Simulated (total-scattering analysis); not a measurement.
# The surroundings of an atom in liquid KI

Liquid KI at 1200 K, in a periodic box of 600 atoms; classical molecular dynamics, Lennard-Jones and Coulomb ion parameters for SPC/E (Joung and Cheatham, J. Phys. Chem. B 112, 9020 (2008)), full charges. The density is 2.00 g/cm³. All curves are averages over 8.4 ps. How it was made: 600 atoms placed at random at 2.6 g/cm³, melted at 1800 K for 8 ps, cooled at 100 K/ps. Whether it lies above its melting point isn't tested.

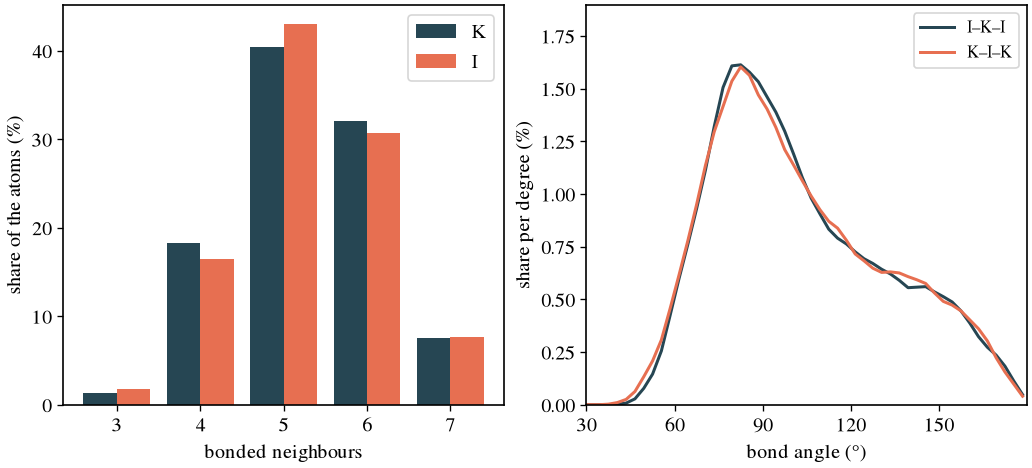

Two atoms count as bonded up to 5.54 Å for K–I, the first minimum of their pair function; no other pairs are counted. 40 % of the K atoms have five neighbours (5.27 on average). 43 % of the I atoms have five neighbours (5.27 on average). The I–K–I angle spreads widely and is most common between 74° and 98°. The K–I–K angle spreads widely and is most common between 74° and 94°.

Unless a measurement is named, the values are calculated.

Measured cost: 27 s on 1 thread of Arm Neoverse V1, shared host (LAMMPS, dynamics of 15148 steps in all, KI, 600 atoms).
